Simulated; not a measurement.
# Magnetic state of CuCO3 from several starts

Does CuCO3 prefer parallel or opposed moments?

Main program and level: unnamed code; PBEsol with U = 6 eV on Cu d; plane-wave spin-polarised DFT, collinear, PAW, self-consistent single point; PAW set soft_1.

**1. The structure**

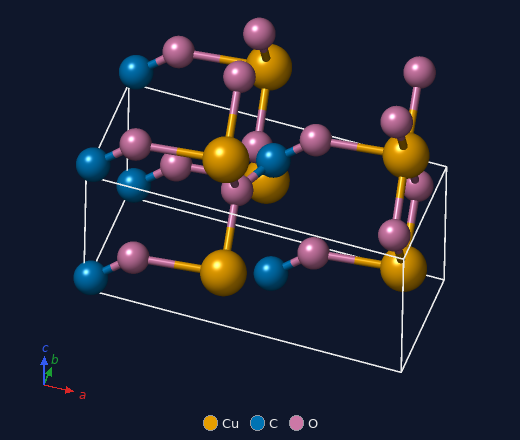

The cell as given, slightly off an axis (copper orange, carbon blue, oxygen pink). 1×1×2 cells are drawn. This picture shows the conventional cell, with its axes. Some periodic images of atoms are drawn too.

**2. Order 1, typed as ferro +**

The first start has every moment pointing the same way.

input.yaml reads:

```yaml
crystal:
  lattice:
    - [3.966388, -2.410504, 0.0]
    - [3.966388, 2.410504, 0.0]
    - [-0.483072, 0.0, 3.053562]
  atoms:
    - { symbol: Cu, position: [0.436546, 0.436546, 0.462106], spin: 1.0 }
    - { symbol: C, position: [0.021464, 0.021464, 0.110588] }
    - { symbol: O, position: [0.70691, 0.171647, 0.977615] }
    - { symbol: O, position: [0.171647, 0.70691, 0.977615] }
    - { symbol: O, position: [0.153434, 0.153434, 0.387078] }
magnetization:
  spin_polarized: true
kpoints:
  mp_grid: { grid: [8, 8, 10] }
hamiltonian:
  xc: pbesol
  hubbard:
    sites: [{ species: Cu, l: d, u_eff: 6.0 }]
    projectors: ortho-atomic
  pseudopotentials: { kind: paw, paw: { folder: soft_1 }, xc_functional: pbe }
scf:
  occupations: { method: fermi_dirac, width: 0.05 }
checkpoint:
  write: ground.run
  compress: false
  write_wavefunctions: false
  write_every: 100000
```

Run with:

```console
dft run input.yaml --threads 4 --pin off --max-ram 8192MiB --backend cpu --events-out ev --progress --plain --runs-dir out
```

Numbers of over 12 decimals in the logs are rounded to 6 here.

The program printed:

```text
Engine: dft, aarch64-unknown-linux-gnu
Pseudopotentials: kind: paw
Pseudopotential: Cu, paw, valence charge 19, recommended cutoff 420 eV (normal), soft_1/Cu.paw
Pseudopotential: C, paw, valence charge 4, recommended cutoff 420 eV (normal), soft_1/C.paw
Pseudopotential: O, paw, valence charge 6, recommended cutoff 420 eV (normal), soft_1/O.paw
Functional definition: PBEsol
  exchange = pbesol_x
  correlation = pbesol_c
Crystal: 5 atoms, lattice volume = 58.390 Å³
Basis set: ecut = 420 eV, 1133 PW (Γ)
Bands: 26, of which v1, the nominal top of the filled ones, is band 21 counted from 1 (20 counted from 0)
Symmetry: 2 space group operations
Space group: Cm (ITA 8), of the structure as read, at distance tolerance 3.9e-5 Å
Magnetic group: BNS 8.32 (UNI 39), of the structure as read, at distance tolerance 3.9e-5 Å
k-points: 186 of 640 (time reversal used)
Non-local potential: Cu, projectors of the file, l = 0: 3, l = 1: 2, l = 2: 3, l = 3: 1
Non-local potential: C, projectors of the file, l = 0: 2, l = 1: 2, l = 2: 1
Non-local potential: O, projectors of the file, l = 0: 2, l = 1: 2, l = 2: 1
PAW form: soft (Blöchl's): semilocal exchange-correlation on the pseudo side does not see the compensation charge
PAW frozen core: Cu, regenerated for the run's functional, and the local potential with it (the file was generated under x = pbe(κ = 0.804, μ = 0.219515), c = pbe(β = 0.066725))
PAW frozen core: C, regenerated for the run's functional, and the local potential with it (the file was generated under x = pbe(κ = 0.804, μ = 0.219515), c = pbe(β = 0.066725))
PAW frozen core: O, regenerated for the run's functional, and the local potential with it (the file was generated under x = pbe(κ = 0.804, μ = 0.219515), c = pbe(β = 0.066725))
PAW one-centre angular grid: Cu, 590 points (default); XC on 64 Gauss nodes
PAW one-centre angular grid: C, 110 points (default); XC on 64 Gauss nodes
PAW one-centre angular grid: O, 110 points (default); XC on 64 Gauss nodes
Initial density: superposition of atomic densities (chi_scale 0.1, normalization cell, long waves kept (reshape's long-wave potential 0.08 eV rms))
Starting moments: Σ|m| = 1 μB on 1 of 5 sites
Initial wavefunctions: pseudopotential atomic-orbital guess
Functional: x = pbesol(κ = 0.804, μ = 0.123457), c = pbesol(β = 0.046)
SCF iter   1: F=—  HF=-8516.495244 eV  |F-HF|=—  |Δ(HF+E_count)|=         —  Δρ=1.45e-1 (↑3.39e-2 ↓1.45e-1)  dr2=1.36e1  dr2_m=2.36e0  M=0.081 μB ∫|m|=0.106 μB  β_m=0.30  ethr=3.10e-3  ⟨swp⟩=5.8  Hψ=39823  notcnv=0
preconditioner: auto → none  [metal: Δε(μ)=0.001 eV  Ē_g=15.953 eV  σ=0.050 eV  W_gap=0.01  n_scr=14 (ndim 8)  ℏωp=27.9 eV  f_vac=0.164  D(μ)=4.77/eV (n_scr^D=54)  sad-step TF]
SCF iter   2: F=—  HF=-8514.167421 eV  |F-HF|=—  |Δ(HF+E_count)|=    2.33e0  Δρ=6.76e-2 (↑3.41e-2 ↓6.76e-2)  dr2=3.30e0  dr2_m=9.00e-1  M=0.203 μB ∫|m|=0.223 μB  β_m=0.30  ethr=3.10e-3  ⟨swp⟩=3.0  Hψ=22708  notcnv=0  defer=372
SCF iter   3: F=—  HF=-8513.550184 eV  |F-HF|=—  |Δ(HF+E_count)|=   6.17e-1  Δρ=3.70e-2 (↑3.70e-2 ↓2.76e-2)  dr2=1.07e0  dr2_m=2.17e-1  M=0.433 μB ∫|m|=0.448 μB  β_m=0.30  ethr=3.10e-3  ⟨swp⟩=2.6  Hψ=18711  notcnv=0  defer=372
SCF iter   4: F=—  HF=-8513.499938 eV  |F-HF|=—  |Δ(HF+E_count)|=   5.02e-2  Δρ=2.61e-2 (↑2.61e-2 ↓1.91e-2)  dr2=2.96e-1  dr2_m=9.13e-2  M=0.411 μB ∫|m|=0.431 μB  β_m=0.30  ethr=2.60e-3  ⟨swp⟩=3.0  Hψ=18482  notcnv=0  defer=372
SCF iter   5: F=—  HF=-8513.652214 eV  |F-HF|=—  |Δ(HF+E_count)|=   1.52e-1  Δρ=1.30e-2 (↑8.97e-3 ↓1.30e-2)  dr2=5.62e-2  dr2_m=3.86e-2  M=0.451 μB ∫|m|=0.470 μB  β_m=0.30  ethr=7.22e-4  ⟨swp⟩=2.0  Hψ=18624  notcnv=0  defer=372
SCF iter   6: F=—  HF=-8513.778926 eV  |F-HF|=—  |Δ(HF+E_count)|=   1.27e-1  Δρ=2.64e-2 (↑1.21e-2 ↓2.64e-2)  dr2=4.45e-1  dr2_m=6.73e-2  M=0.687 μB ∫|m|=0.707 μB  β_m=1.00  ethr=1.37e-4  ⟨swp⟩=2.4  Hψ=20118  notcnv=0  defer=372
SCF iter   7: F=—  HF=-8513.843533 eV  |F-HF|=—  |Δ(HF+E_count)|=   6.46e-2  Δρ=2.53e-2 (↑9.69e-3 ↓2.53e-2)  dr2=4.39e-1  dr2_m=5.38e-2  M=0.867 μB ∫|m|=0.899 μB  β_m=1.00  ethr=1.37e-4  ⟨swp⟩=2.1  Hψ=18441  notcnv=0  defer=372
SCF iter   8: F=—  HF=-8513.891338 eV  |F-HF|=—  |Δ(HF+E_count)|=   4.78e-2  Δρ=2.10e-2 (↑1.04e-2 ↓2.10e-2)  dr2=3.88e-1  dr2_m=2.21e-2  M=0.971 μB ∫|m|=1.010 μB  β_m=1.00  ethr=1.37e-4  ⟨swp⟩=2.2  Hψ=15437  notcnv=0  defer=372
SCF iter   9: F=—  HF=-8514.158147 eV  |F-HF|=—  |Δ(HF+E_count)|=   2.67e-1  Δρ=6.42e-2 (↑1.32e-2 ↓6.42e-2)  dr2=2.37e0  dr2_m=4.28e-1  M=0.670 μB ∫|m|=0.708 μB  β_m=0.30  ethr=1.37e-4  ⟨swp⟩=3.4  Hψ=23851  notcnv=0  defer=372
SCF iter  10: F=—  HF=-8513.896759 eV  |F-HF|=—  |Δ(HF+E_count)|=   2.61e-1  Δρ=1.42e-2 (↑4.09e-3 ↓1.42e-2)  dr2=1.26e-1  dr2_m=1.79e-2  M=0.958 μB ∫|m|=1.001 μB  β_m=1.00  ethr=1.37e-4  ⟨swp⟩=3.0  Hψ=23461  notcnv=0  defer=372
[...]
spin-set hold released at iteration 13 (site moments contracting): the magnetisation degrees of freedom join the quasi-Newton model from the next iteration; the mixer history was flushed
[...]
SCF iter  17: F=—  HF=-8514.031308 eV  |F-HF|=—  |Δ(HF+E_count)|=   4.41e-3  Δρ=3.05e-3 (↑6.13e-4 ↓3.05e-3)  dr2=4.54e-3  dr2_m=1.20e-3  M=0.999 μB ∫|m|=1.060 μB  β_m=0.39  ethr=2.00e-6  ⟨swp⟩=2.0  Hψ=19809  notcnv=0  defer=375
SCF iter  18: F=—  HF=-8514.030845 eV  |F-HF|=—  |Δ(HF+E_count)|=   4.63e-4  Δρ=2.36e-4 (↑2.10e-4 ↓2.36e-4)  dr2=1.67e-5  dr2_m=2.32e-5  M=0.999 μB ∫|m|=1.059 μB  β_m=0.49  ethr=2.00e-6  ⟨swp⟩=2.0  Hψ=16928  notcnv=0  defer=375
SCF iter  19: F=—  HF=-8514.030848 eV  |F-HF|=—  |Δ(HF+E_count)|=   3.40e-6  Δρ=1.66e-4 (↑1.38e-4 ↓1.66e-4)  dr2=7.55e-6  dr2_m=1.03e-5  M=0.999 μB ∫|m|=1.058 μB  β_m=0.57  ethr=4.07e-8  ⟨swp⟩=2.0  Hψ=14904  notcnv=0  defer=375
SCF iter  20: F=—  HF=-8514.030852 eV  |F-HF|=—  |Δ(HF+E_count)|=   3.78e-6  Δρ=8.41e-5 (↑3.81e-5 ↓8.41e-5)  dr2=1.85e-6  dr2_m=1.75e-6  M=0.999 μB ∫|m|=1.058 μB  β_m=0.61  ethr=1.84e-8  ⟨swp⟩=2.0  Hψ=15981  notcnv=0  defer=375
SCF iter  21: F=—  HF=-8514.030853 eV  |F-HF|=—  |Δ(HF+E_count)|=   7.12e-7  Δρ=2.14e-5 (↑2.14e-5 ↓1.75e-5)  dr2=1.00e-7  dr2_m=1.67e-7  M=0.999 μB ∫|m|=1.057 μB  β_m=0.75  ethr=4.51e-9  ⟨swp⟩=2.0  Hψ=15017  notcnv=0  defer=375
iter 22 did not close the SCF: its close was put off for a magnetic moment that had not settled (scf_convergence_deferred on its scf_iter line)
SCF iter  22: F=-8514.030853 eV  HF=-8514.030853 eV  |F-HF|=2.43e-8  |Δ(HF+E_count)|=   1.18e-7  Δρ=7.81e-6 (↑3.52e-6 ↓7.81e-6)  dr2=4.37e-8  dr2_m=6.47e-9  M=0.999 μB ∫|m|=1.057 μB  β_m=0.71  ethr=2.44e-10  ⟨swp⟩=3.0  Hψ=23008  notcnv=0
iter 23 met the thresholds in force, and the SCF goes on: an eigenvalue changes by 0.98 meV, over its tolerance of 0.50 meV (output.eigenvalues, Limitations)
SCF iter  23: F=-8514.030853 eV  HF=-8514.030853 eV  |F-HF|=3.07e-8  |Δ(HF+E_count)|=   1.53e-8  Δρ=6.03e-6 (↑3.98e-6 ↓6.03e-6)  dr2=3.37e-8  dr2_m=2.09e-9  M=0.999 μB ∫|m|=1.057 μB  β_m=0.65  ethr=1.07e-10  ⟨swp⟩=1.0  Hψ=27938  notcnv=0
SCF iter  24: F=-8514.030853 eV  HF=-8514.030853 eV  |F-HF|=2.90e-9  |Δ(HF+E_count)|=   3.10e-9  Δρ=2.63e-6 (↑1.46e-6 ↓2.63e-6)  dr2=2.63e-9  dr2_m=1.11e-9  M=0.999 μB ∫|m|=1.057 μB  ethr=8.22e-11  ⟨swp⟩=1.0  Hψ=27326  notcnv=0
SCF 1 converged in 24 iterations: F = -8514.030853 eV  dr2 = 2.63e-9
  greatest PAW one-centre occupation: 1.000 electrons in one spin orbital (limit 2), on the Cu atom at site 0 (counted from 0), in its partial waves of l = 0
SCF converged after 24 iterations
an eigenvalue changed by more than its tolerance at an iteration that met the thresholds in force, so the SCF went on 1 time: the last check found none over its tolerance
Magnetization: 0.9992 μB (20.9996 up, 20.0004 down)
Absolute magnetization: 1.0425 μB (∫|ρ↑−ρ↓|, with the PAW one-centre terms)
Spin contamination: 0.0014 ħ² per cell (⟨S²⟩ above its minimum at these occupations)
Per-site moments (μB) at R_I (Å): [(0.671385, 0.816588), (0.00108074, 0.513056), (0.095737, 0.548059), (0.095737, 0.548059), (0.023131, 0.513056)]
Free energy (F): -8514.030853 eV
Harris-Foulkes:  -8514.030853 eV  (|F-HF|=2.90e-9)
Internal energy: -8514.030398 eV  (E = F + TS)
E sigma→0 (E₀):  -8514.030626 eV
Entropy (-TS):   -0.000455 eV (-0.091 meV/atom)
Fermi energy:    4.493533 eV
--- Per-component energies (eV) ---
  E_band       = -704.305691
  E_kinetic    = 844.209741
  E_local      = -7823.593217  (includes V_loc(G=0)·N_el)
  E_nonlocal   = 1073.160509
  E_hartree    = 3253.255349
  E_xc         = -321.498301
  E_vxc        = -410.942269  (∫ρ·V_xc dr)
  E_hubbard    = 0.821822  (on-site DFT+U / exact-exchange correction)
  E_vhub       = -26.346160  (the Hubbard potential's part of the band-sum identity)
  E_paw        = -2341.068586  (= ΣΔE_a)
  E_vpaw       = -867.306234  (= ΣTr[D̂ρ^β])
  E_aug_tail   = 0.003373  (compensation charges beyond the density's cutoff)
  E_ewald      = -3199.654255
  E_core_change = 0.333167  (= ΣΔE_core)
  E_smearing   = -0.000455  (= −TS)
  E_closure    = 0.000000  (closes the sum)
  Σ components = -8514.030853   (vs F -8514.030853, Δ=0.00e0)
Occupation matrices written to <dir>
```

It took 37 s on 4 threads of Arm Neoverse V2, shared host; peak memory 0.81 GiB.

In the SCF lines HF is the Harris–Foulkes energy and dr2 the Hartree energy of the density residual, in eV; the loop may stop once dr2 is under the threshold and the program's other checks hold. Hψ counts applications of the Hamiltonian.

Site moment by atom:

```
atom  site moment (μB)
 Cu1             0.671
  C2             0.001
  O3             0.096
  O4             0.096
  O5             0.023
```

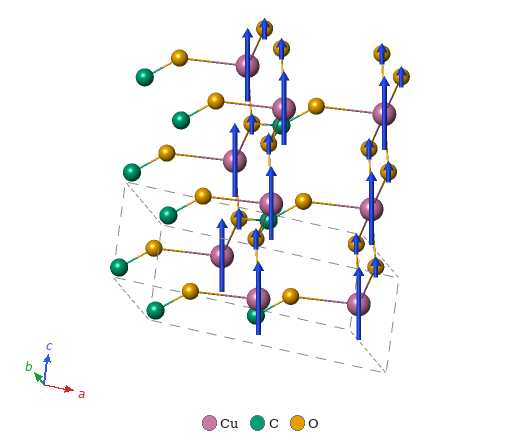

Site moment as arrows, the longest 0.671 μB. Up and down stand for the sign. Arrows give size and sign along the axis of quantisation, drawn up and down the page. Each arrow also spans its atom, so small moments look longer than they are. 1×1×3 conventional cells are drawn. Some periodic images of atoms are drawn too.

The run ends ferromagnetic, with moments up to 0.671 μB.

**3. Start 2: antiferro q=(0,0,1/2) +−**

Wavevectors q are in fractions of the reciprocal vectors of the first cell as typed.

Now an order with opposed moments, at the same cutoff and smearing.

To compare like with like, the orbital state of the lowest run so far is carried over.

This order needs a doubled cell of 10 atoms.

input.yaml reads:

```yaml
crystal:
  lattice:
    - [3.966388, -2.410504, 0.0]
    - [3.966388, 2.410504, 0.0]
    - [-0.966144, 0.0, 6.107124]
  atoms:
    - { symbol: Cu, position: [0.436546, 0.436546, 0.231053], spin: 1.0 }
    - { symbol: Cu, position: [0.436546, 0.436546, 0.731053], spin: -1.0 }
    - { symbol: C, position: [0.021464, 0.021464, 0.055294] }
    - { symbol: C, position: [0.021464, 0.021464, 0.555294] }
    - { symbol: O, position: [0.70691, 0.171647, 0.4888075] }
    - { symbol: O, position: [0.70691, 0.171647, 0.9888075] }
    - { symbol: O, position: [0.171647, 0.70691, 0.4888075] }
    - { symbol: O, position: [0.171647, 0.70691, 0.9888075] }
    - { symbol: O, position: [0.153434, 0.153434, 0.193539] }
    - { symbol: O, position: [0.153434, 0.153434, 0.693539] }
magnetization:
  spin_polarized: true
kpoints:
  mp_grid: { grid: [8, 8, 5] }
hamiltonian:
  xc: pbesol
  hubbard:
    occupation_matrices:
      a0_more:
        matrix:
          - [0.9945, -0.0013, 0.0, 0.0028, 0.0]
          - [-0.0013, 0.9968, 0.0, 0.0011, 0.0]
          - [0.0, 0.0, 0.9924, 0.0, -0.0002]
          - [0.0028, 0.0011, 0.0, 0.9951, 0.0]
          - [0.0, 0.0, -0.0002, 0.0, 0.9977]
      a0_less:
        matrix:
          - [0.994, -0.0018, 0.0, 0.0036, 0.0]
          - [-0.0018, 0.9967, 0.0, 0.0017, 0.0]
          - [0.0, 0.0, 0.3944, 0.0, -0.1193]
          - [0.0036, 0.0017, 0.0, 0.9941, 0.0]
          - [0.0, 0.0, -0.1193, 0.0, 0.9743]
    sites:
      - { site: 0, l: d, u_eff: 6.0, starting_ns: [{ spin: up, occupation_matrix: a0_more }, { spin: down, occupation_matrix: a0_less }] }
      - { site: 1, l: d, u_eff: 6.0, starting_ns: [{ spin: up, occupation_matrix: a0_less }, { spin: down, occupation_matrix: a0_more }] }
    projectors: ortho-atomic
  pseudopotentials: { kind: paw, paw: { folder: soft_1 }, xc_functional: pbe }
scf:
  occupations: { method: fermi_dirac, width: 0.05 }
  lower_state_search: "off"
checkpoint:
  write: ground.run
  compress: false
  write_wavefunctions: false
  write_every: 100000
```

The program printed:

```text
[...]
Crystal: 10 atoms, lattice volume = 116.780 Å³
Basis set: ecut = 420 eV, 2261 PW (Γ)
Bands: 52, of which v1, the nominal top of the filled ones, is band 41 counted from 1 (40 counted from 0)
Symmetry: 2 space group operations
[...]
k-points: 93 of 320 (time reversal used)
[...]
Starting moments: Σ|m| = 2 μB on 2 of 10 sites
Starting magnetic order: antiferromagnet; a translation exchanges its spin sublattices: spin-degenerate at every k-point
[...]
the translation (0, 0, 0.5) carries every atom to within crystal.symmetry.tolerance of an atom of its element with the starting moment reversed, but both spin channels are solved: the dense FFT box has an odd point count along it
SCF iter   1: F=—  HF=-17031.090846 eV  |F-HF|=—  |Δ(HF+E_count)|=         —  Δρ=9.76e-2 (↑9.76e-2 ↓9.76e-2)  dr2=2.33e1  dr2_m=3.96e0  M=0.000 μB ∫|m|=0.479 μB  β_m=0.30  ethr=3.10e-3  ⟨swp⟩=5.9  Hψ=34377  notcnv=0  defer=256
[...]
SCF iter   2: F=—  HF=-17028.323286 eV  |F-HF|=—  |Δ(HF+E_count)|=    2.77e0  Δρ=4.18e-2 (↑4.18e-2 ↓4.18e-2)  dr2=3.74e0  dr2_m=3.46e-1  M=-0.000 μB ∫|m|=1.748 μB  β_m=1.00  ethr=3.10e-3  ⟨swp⟩=2.9  Hψ=20736  notcnv=0  defer=796
[...]
spin=Collinear: Resta preconditioning applied to the charge; magnetization (m = ρ↑ − ρ↓) channel mixes plain (no charge-response kernel on spin).
SCF iter   3: F=—  HF=-17027.699711 eV  |F-HF|=—  |Δ(HF+E_count)|=   6.24e-1  Δρ=2.33e-2 (↑2.33e-2 ↓2.33e-2)  dr2=1.47e0  dr2_m=2.90e-2  M=0.000 μB ∫|m|=1.726 μB  β_m=0.30  ethr=3.10e-3  ⟨swp⟩=2.0  Hψ=16909  notcnv=0  defer=792
[...]
SCF iter  17: F=-17028.065600 eV  HF=-17028.065600 eV  |F-HF|=4.32e-8  |Δ(HF+E_count)|=   4.10e-8  Δρ=5.13e-6 (↑5.13e-6 ↓3.25e-6)  dr2=4.28e-8  dr2_m=4.10e-9  M=0.000 μB ∫|m|=1.838 μB  ethr=7.29e-11  ⟨swp⟩=1.0  Hψ=26790  notcnv=0
SCF 1 converged in 17 iterations: F = -17028.065600 eV  dr2 = 4.28e-8
[...]
SCF converged after 17 iterations
Magnetization: 0.0000 μB (41.0000 up, 41.0000 down)
Absolute magnetization: 1.8220 μB (∫|ρ↑−ρ↓|, with the PAW one-centre terms)
[...]
Per-site moments (μB) at R_I (Å): [(0.666190, 0.816588), (-0.666163, 0.816588), (-0.001876, 0.513056), (0.00187614, 0.513056), (-0.037280, 0.548059), (0.037274, 0.548059), (-0.037280, 0.548059), (0.037274, 0.548059), (-0.011411, 0.513056), (0.011408, 0.513056)]
Free energy (F): -17028.065600 eV
[...]
Internal energy: -17028.065112 eV  (E = F + TS)
E sigma→0 (E₀):  -17028.065356 eV
Entropy (-TS):   -0.000488 eV (-0.049 meV/atom)
Fermi energy:    4.515588 eV
[...]
--- Specified on-site occupations, and those of the state reported ---
  electrons in the specified blocks: 18.6600 specified, 18.6629 found
  site 1 (l=d) ↑: largest change of an orbital's occupation 0.0023; electrons 4.3535 specified, 4.3564 found; spectral distance 0.0020
  site 0 (l=d) ↓: largest change of an orbital's occupation 0.0023; electrons 4.3535 specified, 4.3564 found; spectral distance 0.0020
[...]
Occupation matrices written to <dir>
```

Elapsed: 52 s, on 4 threads; peak memory 1.1 GiB.

Site moment by atom:

```
atom  site moment (μB)
 Cu1             0.666
 Cu2            -0.666
  C3            -0.002
  C4             0.002
  O5            -0.037
  O6             0.037
  O7            -0.037
  O8             0.037
  O9            -0.011
 O10             0.011
```

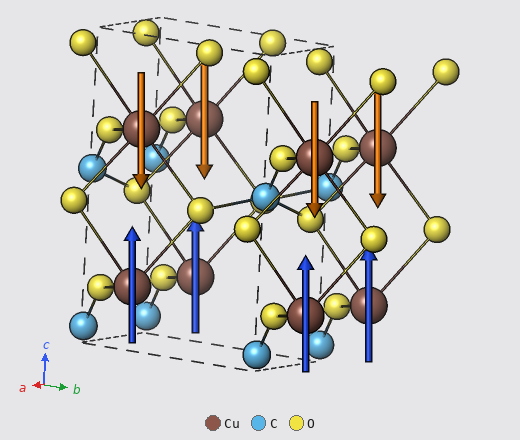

Site moment as arrows, the longest 0.666 μB. Up and down stand for the sign. Arrows give size and sign along the axis of quantisation, drawn up and down the page. The two directions have two colours. 2×2×1 cells are drawn.

The run ends antiferromagnetic, with moments up to 0.666 μB, 0.389 meV an atom below the first run in free energy.

(Continued in part 2 of 2.)

[Logs and program files are shortened in this print: banners, set-up blocks, solver, clock and traceback lines can be left out without a mark of their own.]

[Logs are printed without paths, hosts, clocks, repeated set-up lines and the standing remarks that a program may print on its own settings, such as how far it seeks lower states.]

[Hosts, paths, dates, database ids (printed as entryN), source tags and the programs' standing remarks are cut or masked in the printed files.]

[Where a cell is said to come from a database of computed structures, the database is the Materials Project.]
